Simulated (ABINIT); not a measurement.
MgO (Periclase), treated twice.

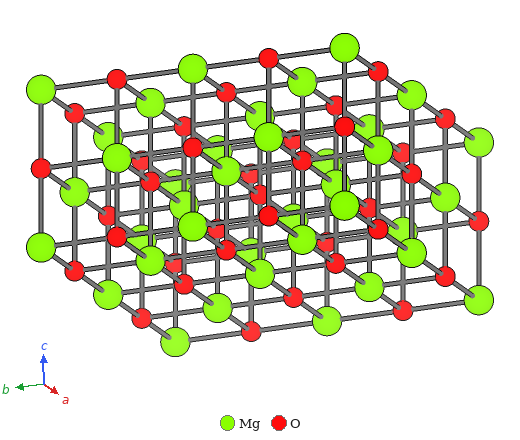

The structure (magnesium green, oxygen red). 2×2×1 conventional cells are drawn. Some periodic images of atoms are drawn too.

The database entry behind the starting cell differs from later determinations by our own check (about 0.1 % long), so it need not match the best structure at ambient conditions.

The structure is cubic, space group Fm-3m (No. 225). The conventional cell has a = 4.217 Å, b = 4.217 Å, c = 4.217 Å, α = 90.00°, β = 90.00°, γ = 90.00°. Nearest to Mg lie 6 O at 2.11 Å. O has 6 Mg at 2.11 Å nearest. Farther neighbours and most contacts between anions are not listed.

```xyz
2
Lattice="0.0000 2.1085 2.1085 2.1085 0.0000 2.1085 2.1085 2.1085 0.0000" Properties=species:S:1:pos:R:3 pbc="T T T"
Mg    0.0000    0.0000    0.0000
O     2.1085    2.1085    2.1085
```

The cell and positions come from the Crystallography Open Database and are kept as given unless a step says otherwise.

The first (ABINIT, G0W0 on PBE, norm-conserving files, 6×6×6 mesh, 166 bands, screening to 304.8 eV, Godby-Needs plasmon pole) moved the gap on the mesh from 4.73 eV to 7.07 eV.

Q: What gap does the second give (ABINIT, G0W0 on PBE, norm-conserving files, 6×6×6 mesh, 166 bands, screening to 304.8 eV, contour deformation)?

7.03 eV, that is −0.04 eV from the first. These two treatments agree here; that need not hold for other pole counts or grids.

In the G0W0 run levels were corrected at 1 k point alone, so a gap called «on the mesh» is the least over those, and an edge elsewhere would be missed.

Wall times in the study that this comes from, which may hold more runs than are used here (ABINIT, PBE, MgO, 2 atoms, k-mesh 6×6×6, cutoff 38 Ha), all on 8 MPI ranks of Arm Neoverse V2, shared host:

| run | bands | screening cutoff | frequencies | wall time |
| --- | --- | --- | --- | --- |
| states at fixed density | 174 | – | – | 6.7 s |
| screening | 166 | 11.2 Ha | plasmon pole | 75 s |
| G0W0 self-energy | 166 | 11.2 Ha | plasmon pole | 8 s |
| screening | 166 | 11.2 Ha | – | 3.1 min |
| G0W0 self-energy | 166 | 11.2 Ha | contour deformation | 6.5 s |

Each time is that of one step. Some steps read the files of earlier runs, which need not all be listed here.

[Paths, hosts, dates, memory and timing lines, banners, echoed tables and standing remarks are left out of the program output.]

[Logs are printed without paths, hosts, clocks, repeated set-up lines and the standing remarks that a program may print on its own settings, such as how far it seeks lower states.]

[Runs of the session that timed out or met a known fault of the program may be left out.]

[Hosts, paths, dates, database ids (printed as entryN), source tags and the programs' standing remarks are cut or masked in the printed files.]

[G0W0 gaps are taken among the corrected bands and points alone; a level outside them can change the order at an edge.]

[Where the unnamed code stands beside ABINIT at settings called matched, ABINIT's density can come from a denser mesh and the files from another edition; pairs whose starting gaps differed by over 0.03 eV were left out, so agreement reads better than it is.]
